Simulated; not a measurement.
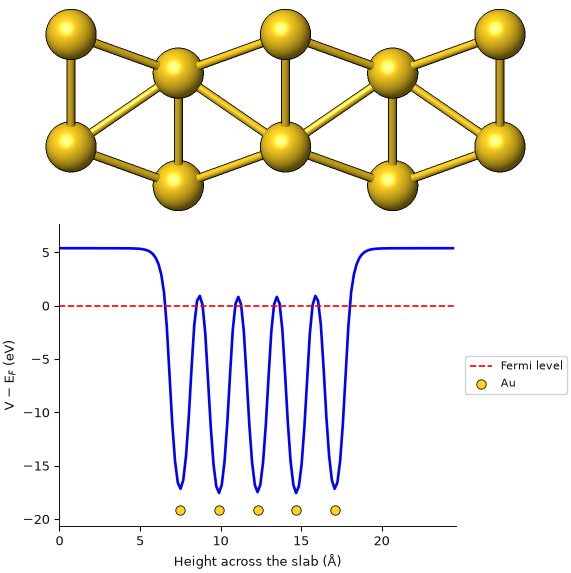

Plane-averaged electrostatic potential energy of an electron across the slab; circles at the bottom mark the heights of the atoms. The structure is drawn too.

Input of the run:

```
crystal:
  lattice:
    - [2.8200300622, 0.0, 0.0]
    - [-1.4100150311, 2.5170030989, 0.0]
    - [0.0, 0.0, 24.6013551323]
  atoms:
    - { symbol: Au, position: [0.663863951, 0.327727902, 0.304861255] }
    - { symbol: Au, position: [0.336136049, 0.672272098, 0.4024306275] }
    - { symbol: Au, position: [0.663863951, 0.327727902, 0.5] }
    - { symbol: Au, position: [0.336136049, 0.672272098, 0.5975693725] }
    - { symbol: Au, position: [0.663863951, 0.327727902, 0.695138745] }
basis:
  ecutwfc: 300
kpoints:
  mp_grid: { grid: [14, 14, 1] }
hamiltonian:
  xc: pbesol
scf:
  occupations: { method: gaussian, width: 0.1 }
output:
  forces: true
  stress: true
  eigenvalues: true
efield:
  axis: 3
  dipole_correction: true
  ramp_width: 0.04
```

Command:
```bash
dft run input.yaml --threads 1 --pin off --max-ram 2560MiB --backend cpu --events-out ev --progress --plain --runs-dir out
```

Read off the work function of each face.

The work function is 5.39 eV, the same on both faces. The two vacuum levels agree, so the slab has no net dipole along its normal.

How thick are slab and vacuum?

The outermost atoms are 9.6 Å apart, which leaves 15.0 Å of vacuum in a cell 24.6 Å high.

Spin-orbit coupling is left out, which matters for Au.

Cost: the PBEsol single point behind this (5 atoms in its input) took 15 s (wall time) on one thread of Intel Xeon 6975P-C (Granite Rapids), with a peak memory of 0.51 GiB. The host was shared with other jobs. The program was a development build.
